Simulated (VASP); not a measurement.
# How U changes Co2Si, part 3 of 5

What does DFT+U do to Co2Si? The start is a cell from a database of measured crystal structures.

VASP 6.6.1, plane waves and PAW; the level of theory is named at each step.

Still holding for the runs below: The magnetic state follows from one typed start and may not be the lowest. The k-mesh is coarse for a metal. A U on the itinerant d states of such a compound is hard to justify; it moves the bands at the Fermi level and favours large moments.

So far, largest spin moment in the PAW sphere (μB): step 2 (series over U, start order fm, U 0, r2SCAN) 1.12; step 3 (series over U, start order AFM, U 0, r2SCAN) 0.738; step 4 (series over U, start order fm, U 1, r2SCAN, DFT+U) 1.26.

## 5. Series over U, start order AFM, U 1

This step: r2SCAN, DFT+U (Co d 1 eV), spin-polarised from an antiferromagnetic start; plane waves and PAW (Co, Si) (VASP 6.6.1).

The input, INCAR:

```
SYSTEM = Co2Si
PREC = Normal
ENCUT = 350
EDIFF = 1E-06
NELM = 150
ISMEAR = 1
SIGMA = 0.05
LREAL = .FALSE.
ALGO = Normal
METAGGA = R2SCAN
LASPH = .TRUE.
NBANDS = 70
ISPIN = 2
MAGMOM = 2 -2 2 -2 2 -2 2 -2 0 0 0 0
LDAU = .TRUE.
LDAUTYPE = 2
LDAUL = 2 -1
LDAUU = 1 0
LDAUJ = 0 0
LDAUPRINT = 1
LMAXMIX = 4
LORBIT = 11
LWAVE = .FALSE.
LCHARG = .FALSE.
KPAR = 2
AMIX = 0.2
BMIX = 1E-04
AMIX_MAG = 0.8
BMIX_MAG = 1E-04
NEDOS = 1200
```

The input, POSCAR:

```
Co2Si
1.0
    4.9180000000      0.0000000000      0.0000000000
    0.0000000000      3.7380000000      0.0000000000
    0.0000000000      0.0000000000      7.1090000000
Co Si
8 4
Direct
    0.3260000000      0.7500000000      0.9380000000
    0.6740000000      0.2500000000      0.0620000000
    0.1740000000      0.2500000000      0.4380000000
    0.8260000000      0.7500000000      0.5620000000
    0.4620000000      0.7500000000      0.2820000000
    0.5380000000      0.2500000000      0.7180000000
    0.0380000000      0.2500000000      0.7820000000
    0.9620000000      0.7500000000      0.2180000000
    0.7980000000      0.7500000000      0.8890000000
    0.2020000000      0.2500000000      0.1110000000
    0.7020000000      0.2500000000      0.3890000000
    0.2980000000      0.7500000000      0.6110000000
```

The input, KPOINTS:

```
Automatic mesh
0
Gamma
4 5 3
0 0 0
```

PAW data sets: Co and Si (PBE family, release 64).

The run is started by

```console
$ mpirun -np 2 vasp_std
```

What it wrote:

```text
[... set-up lines as in an earlier step ...]
 entering main loop
       N       E                     dE             d eps       ncg     rms          rms(c)
DAV:   1     0.519913477187E+03    0.51991E+03   -0.27852E+04  5040   0.118E+03
DAV:   2    -0.970138161239E+02   -0.61693E+03   -0.57256E+03  5040   0.304E+02
DAV:   3    -0.158463893377E+03   -0.61450E+02   -0.55679E+02  5284   0.118E+02
DAV:   4    -0.160523597712E+03   -0.20597E+01   -0.20396E+01  5840   0.227E+01
[...]
DAV:  34    -0.137450471809E+03   -0.79824E-05   -0.22938E-05  5548   0.247E-02    0.414E-03
DAV:  35    -0.137450473230E+03   -0.14208E-05   -0.22947E-06  2844   0.121E-02    0.335E-03
DAV:  36    -0.137450473912E+03   -0.68174E-06   -0.23119E-06  2732   0.113E-02
   1 F= -.13745047E+03 E0= -.13745064E+03  d E =0.508394E-03  mag=    -0.0000
```

Run time: 3.4 min. Hardware: 2 MPI ranks of Intel Xeon 6975P-C (Granite Rapids), shared host; peak memory 0.46 GiB.

OUTCAR, selected parts (step 5):

```text
  Total       -4.9567881     -4.7958800     -6.4107513      0.0000000      0.0000000      0.0000000
  in kB      -60.7679522    -58.7952921    -78.5928754      0.0000000      0.0000000      0.0000000
  external PRESSURE =     -66.0520399 kB  Pullay stress =       0.0000000 kB

 POSITION                                       TOTAL-FORCE (eV/Angst)
 -----------------------------------------------------------------------------------
      1.60327      2.80350      6.66824        -0.177050      0.000000      0.393500
      3.31473      0.93450      0.44076         0.177050      0.000000     -0.393500
      0.85573      0.93450      3.11374         0.177050      0.000000      0.393500
      4.06227      2.80350      3.99526        -0.177050     -0.000000     -0.393500
      2.27212      2.80350      2.00474        -0.315734     -0.000000     -0.036322
      2.64588      0.93450      5.10426         0.315734     -0.000000      0.036322
      0.18688      0.93450      5.55924         0.315734     -0.000000     -0.036322
      4.73112      2.80350      1.54976        -0.315734      0.000000      0.036322
      3.92456      2.80350      6.31990        -0.025383      0.000000      0.273207
      0.99344      0.93450      0.78910         0.025383      0.000000     -0.273207
      3.45244      0.93450      2.76540         0.025383      0.000000      0.273207
      1.46556      2.80350      4.34360        -0.025383      0.000000     -0.273207
 -----------------------------------------------------------------------------------
    total drift:                                0.000000      0.000000      0.000000

  FREE ENERGIE OF THE ION-ELECTRON SYSTEM (eV)
  ---------------------------------------------------
  free  energy   TOTEN  =      -137.4504739120 eV

  energy  without entropy=     -137.4509823065  energy(sigma->0) =     -137.45064338

 magnetization (x)
# of ion       s       p       d       tot
------------------------------------------
    1        0.011   0.011   0.999   1.021
    2       -0.011  -0.011  -0.999  -1.021
    3        0.011   0.011   0.999   1.021
    4       -0.011  -0.011  -0.999  -1.021
    5        0.009   0.010   1.134   1.152
    6       -0.009  -0.010  -1.134  -1.152
    7        0.009   0.010   1.134   1.152
    8       -0.009  -0.010  -1.134  -1.152
    9        0.002   0.011   0.000   0.013
   10       -0.002  -0.011   0.000  -0.013
   11        0.002   0.011   0.000   0.013
   12       -0.002  -0.011   0.000  -0.013
--------------------------------------------------
tot          0.000   0.000   0.000   0.000

[... 2 parts as in an earlier step ...]

[... 1 further part left out ...]
[key lines of the parts left out:]
E-fermi :  11.2820
```

Energy at zero smearing: -137.45064 eV.

The run ends at a pressure of -6.61 GPa, with forces up to 0.43 eV/Å.

## 6. Series over U, start order fm, U 2

This step: r2SCAN, DFT+U (Co d 2 eV), spin-polarised from a ferromagnetic start; plane waves and PAW (Co, Si) (VASP 6.6.1).

INCAR: that of step 5 with these lines changed.

```diff
@@ -13,3 +13,3 @@
 ISPIN = 2
-MAGMOM = 2 -2 2 -2 2 -2 2 -2 0 0 0 0
+MAGMOM = 2 2 2 2 2 2 2 2 0 0 0 0
 LDAU = .TRUE.
@@ -17,3 +17,3 @@
 LDAUL = 2 -1
-LDAUU = 1 0
+LDAUU = 2 0
 LDAUJ = 0 0
```

POSCAR is that of step 5.

KPOINTS is that of step 5.

The run is started by

```console
$ mpirun -np 2 vasp_std
```

What it wrote:

```text
[... set-up lines as in an earlier step ...]
 entering main loop
       N       E                     dE             d eps       ncg     rms          rms(c)
DAV:   1     0.527159514035E+03    0.52716E+03   -0.28284E+04  5040   0.119E+03
DAV:   2    -0.898578212091E+02   -0.61702E+03   -0.56802E+03  5040   0.303E+02
DAV:   3    -0.150534888517E+03   -0.60677E+02   -0.55234E+02  5298   0.117E+02
DAV:   4    -0.152466045830E+03   -0.19312E+01   -0.19125E+01  5796   0.220E+01
[...]
DAV:  52    -0.131427387640E+03    0.27535E-06   -0.10545E-05  5394   0.497E-02    0.891E-03
DAV:  53    -0.131427389189E+03   -0.15496E-05   -0.54334E-06  4430   0.328E-02    0.616E-03
DAV:  54    -0.131427389716E+03   -0.52680E-06   -0.15201E-06  2834   0.175E-02
   1 F= -.13142739E+03 E0= -.13142684E+03  d E =-.164074E-02  mag=     8.1980
```

The job ended after 5.2 min (2 MPI ranks; peak memory 0.46 GiB; 10 min of CPU time).

Parts of OUTCAR (step 6):

```text
  Total       -5.4888967     -5.1501770     -7.3577947      0.0000000      0.0000000      0.0000000
  in kB      -67.2913593    -63.1388119    -90.2031938      0.0000000      0.0000000      0.0000000
  external PRESSURE =     -73.5444550 kB  Pullay stress =       0.0000000 kB

 POSITION                                       TOTAL-FORCE (eV/Angst)
 -----------------------------------------------------------------------------------
      1.60327      2.80350      6.66824         0.044927     -0.000000      0.161573
      3.31473      0.93450      0.44076        -0.044927     -0.000000     -0.161573
      0.85573      0.93450      3.11374        -0.044927      0.000000      0.161573
      4.06227      2.80350      3.99526         0.044927     -0.000000     -0.161573
      2.27212      2.80350      2.00474         0.007638      0.000000     -0.404122
      2.64588      0.93450      5.10426        -0.007638     -0.000000      0.404122
      0.18688      0.93450      5.55924        -0.007638      0.000000     -0.404122
      4.73112      2.80350      1.54976         0.007638     -0.000000      0.404122
      3.92456      2.80350      6.31990        -0.325560     -0.000000      0.408974
      0.99344      0.93450      0.78910         0.325560     -0.000000     -0.408974
      3.45244      0.93450      2.76540         0.325560     -0.000000      0.408974
      1.46556      2.80350      4.34360        -0.325560      0.000000     -0.408974
 -----------------------------------------------------------------------------------
    total drift:                                0.000000      0.000000      0.000000

  FREE ENERGIE OF THE ION-ELECTRON SYSTEM (eV)
  ---------------------------------------------------
  free  energy   TOTEN  =      -131.4273897160 eV

  energy  without entropy=     -131.4257489788  energy(sigma->0) =     -131.42684280

 magnetization (x)
# of ion       s       p       d       tot
------------------------------------------
    1       -0.010  -0.049   1.039   0.980
    2       -0.010  -0.049   1.039   0.980
    3       -0.010  -0.049   1.039   0.980
    4       -0.010  -0.049   1.039   0.980
    5       -0.002  -0.026   1.391   1.363
    6       -0.002  -0.026   1.391   1.363
    7       -0.002  -0.026   1.391   1.363
    8       -0.002  -0.026   1.391   1.363
    9       -0.010  -0.053   0.000  -0.063
   10       -0.010  -0.053   0.000  -0.063
   11       -0.010  -0.053   0.000  -0.063
   12       -0.010  -0.053   0.000  -0.063
--------------------------------------------------
tot         -0.091  -0.510   9.723   9.122

[... 2 parts as in an earlier step ...]

[... 1 further part left out ...]
[key lines of the parts left out:]
E-fermi :  11.1057
```

Spin moment in the PAW sphere by atom:

```
atom  spin moment in the PAW sphere (μB)
 Co1                                0.98
 Co2                                0.98
 Co3                                0.98
 Co4                                0.98
 Co5                                1.36
 Co6                                1.36
 Co7                                1.36
 Co8                                1.36
 Si9                               -0.06
Si10                               -0.06
Si11                               -0.06
Si12                               -0.06
```

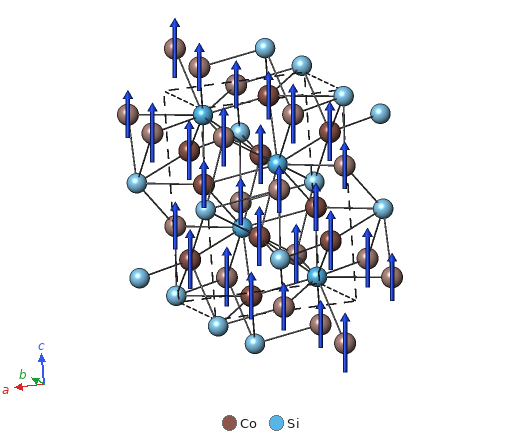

Spin moment in the PAW sphere as arrows, the longest 1.36 μB. Up and down stand for the sign. Arrows give size and sign along the axis of quantisation, drawn up and down the page. Some periodic images of atoms are drawn too.

Energy at zero smearing: -131.42684 eV.

## 7. Series over U, start order AFM, U 2

This step: r2SCAN, DFT+U (Co d 2 eV), spin-polarised from an antiferromagnetic start; plane waves and PAW (Co, Si) (VASP 6.6.1).

INCAR: that of step 6 with these lines changed.

```diff
@@ -13,3 +13,3 @@
 ISPIN = 2
-MAGMOM = 2 2 2 2 2 2 2 2 0 0 0 0
+MAGMOM = 2 -2 2 -2 2 -2 2 -2 0 0 0 0
 LDAU = .TRUE.
```

POSCAR is that of step 6.

KPOINTS is that of step 6.

The run is started by

```console
$ mpirun -np 2 vasp_std
```

What it wrote:

```text
[... set-up lines as in an earlier step ...]
 entering main loop
       N       E                     dE             d eps       ncg     rms          rms(c)
DAV:   1     0.527247472150E+03    0.52725E+03   -0.27935E+04  5040   0.118E+03
DAV:   2    -0.878844167704E+02   -0.61513E+03   -0.57083E+03  5040   0.304E+02
DAV:   3    -0.150829086941E+03   -0.62945E+02   -0.57274E+02  5296   0.120E+02
DAV:   4    -0.152902626051E+03   -0.20735E+01   -0.20544E+01  5810   0.230E+01
[...]
DAV:  31    -0.131421122558E+03   -0.18293E-05   -0.45805E-06  3268   0.189E-02    0.275E-03
DAV:  32    -0.131421123673E+03   -0.11152E-05   -0.44242E-06  5364   0.115E-02    0.229E-03
DAV:  33    -0.131421124143E+03   -0.47003E-06   -0.82944E-07  2810   0.557E-03
   1 F= -.13142112E+03 E0= -.13142138E+03  d E =0.772422E-03  mag=     0.0000
```

The job ended after 3 min (2 MPI ranks; peak memory 0.46 GiB; 6.1 min of CPU time).

OUTCAR, selected parts (step 7):

```text
  Total        0.3851488     -0.6415529     -1.2933534      0.0000000      0.0000000      0.0000000
  in kB        4.7217477     -7.8651445    -15.8559205      0.0000000      0.0000000      0.0000000
  external PRESSURE =      -6.3331057 kB  Pullay stress =       0.0000000 kB

 POSITION                                       TOTAL-FORCE (eV/Angst)
 -----------------------------------------------------------------------------------
      1.60327      2.80350      6.66824        -0.112885      0.000000      0.739654
      3.31473      0.93450      0.44076         0.112885      0.000000     -0.739654
      0.85573      0.93450      3.11374         0.112885     -0.000000      0.739654
      4.06227      2.80350      3.99526        -0.112885     -0.000000     -0.739654
      2.27212      2.80350      2.00474        -0.176964     -0.000000     -0.236334
      2.64588      0.93450      5.10426         0.176964      0.000000      0.236334
      0.18688      0.93450      5.55924         0.176964     -0.000000     -0.236334
      4.73112      2.80350      1.54976        -0.176964     -0.000000      0.236334
      3.92456      2.80350      6.31990         0.105426     -0.000000      0.493185
      0.99344      0.93450      0.78910        -0.105426      0.000000     -0.493185
      3.45244      0.93450      2.76540        -0.105426     -0.000000      0.493185
      1.46556      2.80350      4.34360         0.105426      0.000000     -0.493185
 -----------------------------------------------------------------------------------
    total drift:                                0.000000      0.000000      0.000000

  FREE ENERGIE OF THE ION-ELECTRON SYSTEM (eV)
  ---------------------------------------------------
  free  energy   TOTEN  =      -131.4211241432 eV

  energy  without entropy=     -131.4218965653  energy(sigma->0) =     -131.42138162

 magnetization (x)
# of ion       s       p       d       tot
------------------------------------------
    1        0.017   0.020   1.307   1.344
    2       -0.017  -0.020  -1.307  -1.344
    3        0.017   0.020   1.307   1.344
    4       -0.017  -0.020  -1.307  -1.344
    5        0.013   0.003   1.358   1.374
    6       -0.013  -0.003  -1.358  -1.374
    7        0.013   0.003   1.358   1.374
    8       -0.013  -0.003  -1.358  -1.374
    9        0.000   0.009   0.000   0.009
   10       -0.000  -0.009   0.000  -0.009
   11        0.000   0.009   0.000   0.009
   12       -0.000  -0.009   0.000  -0.009
--------------------------------------------------
tot          0.000   0.000   0.000   0.000

[... 2 parts as in an earlier step ...]

[... 1 further part left out ...]
[key lines of the parts left out:]
E-fermi :  11.4403
```

Energy at zero smearing: -131.42138 eV.

The run ends at a pressure of -0.63 GPa, with forces up to 0.75 eV/Å.

(Part 3 of 5 ends here.)

[Lines on the potential files, build, host, timing and source positions are cut from VASP's logs without a mark.]

[Logs are printed without paths, hosts, clocks, repeated set-up lines and the standing remarks that a program may print on its own settings, such as how far it seeks lower states.]

[Hosts, paths, dates, database ids (printed as entryN), source tags and the programs' standing remarks are cut or masked in the printed files.]

[Runs that stopped without an error message from VASP are left out.]

[In band tables of VASP the shares of atoms and orbitals are scaled to a sum of 1 inside the atoms' spheres.]
